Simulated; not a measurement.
# BeBH (triplet): trial inputs and their diagnosis

2 inputs are run for BeBH (triplet) as typed; the log has to tell whether the result can be used and what must change.

Method: the settings change from run to run; program: unnamed code, Gaussian basis.

### 1 The geometry

The geometry is a PBE0/def2-TZVP stationary point (not a proven minimum).

3 atoms, charge 0, spin multiplicity 3.

Atoms are counted from 1 here; the program's logs count them from 0.

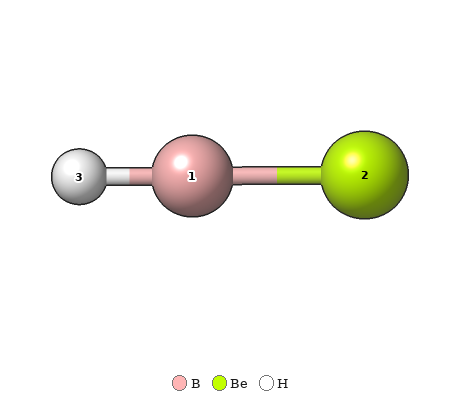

The structure; boron pink, beryllium green, hydrogen white; atoms are numbered from 1 in the order of the file.

### 2 Try 1

Input file in.yaml:

```yaml
crystal:
  periodic: [false, false, false]
  atoms:
    - {symbol: B, position_ang: [0.000000, 0.000000, -1.305007]}
    - {symbol: Be, position_ang: [0.000000, 0.000000, -1.605007]}
    - {symbol: H, position_ang: [0.000000, 0.000000, 1.397201]}
basis:
  gaussian: {orbitals: def2-mTZVP}
magnetization: {spin_polarized: true, initial_magnetization: 2}
hamiltonian: {xc: {name: PBE0}}
correlation: {method: bccd, electrons: outside_noble_gas}
scf: {omitted_lower_state_checks: [cluster_reference]}
```

The run is started by

```bash
$ dft run in.yaml --threads 1 --pin off --events-out ev --progress --plain --max-ram 2393MiB
```

What it wrote:

```text
Functional definition: PBE0
  name "PBE0"
  cite "Adamo & Barone, J. Chem. Phys. 110, 6158 (1999) doi:10.1063/1.478522"
  cite "Perdew, Burke & Ernzerhof, Phys. Rev. Lett. 77, 3865 (1996) doi:10.1103/PhysRevLett.77.3865"
  parent pbe
  parameter a = 0.25
  parameter kappa = 0.804
  parameter beta = 0.06672455060314922
  exchange = (1 - a)*pbe_x(kappa = kappa, mu = beta*pi^2/3) + a*exact_x
  correlation = pbe_c(beta = beta)
these checks for a lower state are left out or cut short: cluster_reference
357 factors; integrals over basis functions are off by at most 1.5e-4 eV
mean field evaluation 1: about -798.9979 eV, gradient 3.9e1 eV
mean field evaluation 2: about -799.0211 eV, gradient 3.9e1 eV
mean field evaluation 4: about -808.6881 eV, gradient 1.9e0 eV
mean field evaluation 8: about -808.7130 eV, gradient 1.5e-2 eV
mean field evaluation 16: about -808.7130 eV, gradient 1.2e-6 eV
a density is far from that of the atoms, so the factors are made again for it
375 factors; integrals over basis functions are off by at most 1.1e-4 eV
mean field evaluation 32: about -808.7120 eV, gradient 5.6e-1 eV
mean field -808.71295932 eV, -29.7196530896 hartree, gradient 1.6e-6 eV, S^2 2.003904; 2 other end points of the search recorded, 0 dependent functions left out
2 core orbitals not correlated: weight in the atoms' cores, before any rotation towards them, 0.977 or more for the frozen orbitals, at most 0.013 for the correlated occupied ones
reference -802.06630657 eV, -29.4753931064 hartree; 4, 2 occupied and 27, 29 virtual orbitals, 375 factors
second order -1.84138884 eV of doubles, -0.06393520 eV of singles
cycle   1  -2.19903717 eV  change   -2.9e-1 eV  update   3.1e-2
cycle   2  -2.28564627 eV  change   -8.7e-2 eV  update   1.1e-2
cycle   3  -2.29038852 eV  change   -4.7e-3 eV  update   3.3e-3
cycle   4  -2.29096676 eV  change   -5.8e-4 eV  update   1.1e-3
cycle   5  -2.29111409 eV  change   -1.5e-4 eV  update   4.2e-4
cycle   6  -2.29111886 eV  change   -4.8e-6 eV  update   1.5e-4
cycle   7  -2.29114182 eV  change   -2.3e-5 eV  update   4.3e-5
cycle   8  -2.29114571 eV  change   -3.9e-6 eV  update   1.4e-5
cycle   9  -2.29114243 eV  change    3.3e-6 eV  update   4.8e-6
Total energy: -804.35744900 eV, -29.5595910376 hartree
Checks for a lower state left out: cluster_reference
```

Wall time 3.1 s (1 thread of Intel Xeon at 2.70GHz, shared host).

Diagnosis: The run converged, which proves nothing about the input. One atom lies on top of another. The shortest distance is 0.30 Å, against 1.19 Å in the geometry of step 1. Its energy belongs to another geometry. Fix: restore its position.

### 3 Try 2

Input file in.yaml:

```yaml
crystal:
  periodic: [false, false, false]
  atoms:
    - {symbol: B, position_ang: [0.000000, 0.000000, 0.207806]}
    - {symbol: Be, position_ang: [0.000000, 0.000000, -1.605007]}
    - {symbol: H, position_ang: [0.000000, 0.000000, 1.397201]}
basis:
  gaussian: {orbitals: def2-mTZVP}
correlation: {active_space: {window: {electrons: 4, orbitals: 4}}}
accuracy: high
magnetization: {spin_polarized: true, initial_magnetization: 2}
```

Same command.

What it wrote:

```text
Error: invalid value for `correlation.active_space`: it starts from restricted Hartree–Fock orbitals; set hamiltonian.xc: hf without magnetization.spin_polarized
```

Wall time 0.03 s (1 thread of Intel Xeon at 2.70GHz, shared host).

**Diagnosis.** The run was refused. An active space is asked on unrestricted orbitals. Cure: drop spin_polarized: true.

### 4 Summary

| try | level | ended | cause | time |
| --- | --- | --- | --- | --- |
| 1 | BCCD/def2-mTZVP | converged | one atom lies on top of another | 3.1 s |
| 2 | CASSCF(4,4)/def2-mTZVP | refused | an active space is asked on unrestricted orbitals | 0.03 s |

1 converged, 1 refused. The input that converges on a wrong geometry or spin is the dangerous one: no error points at it, so geometry and ⟨S²⟩ have to be checked.
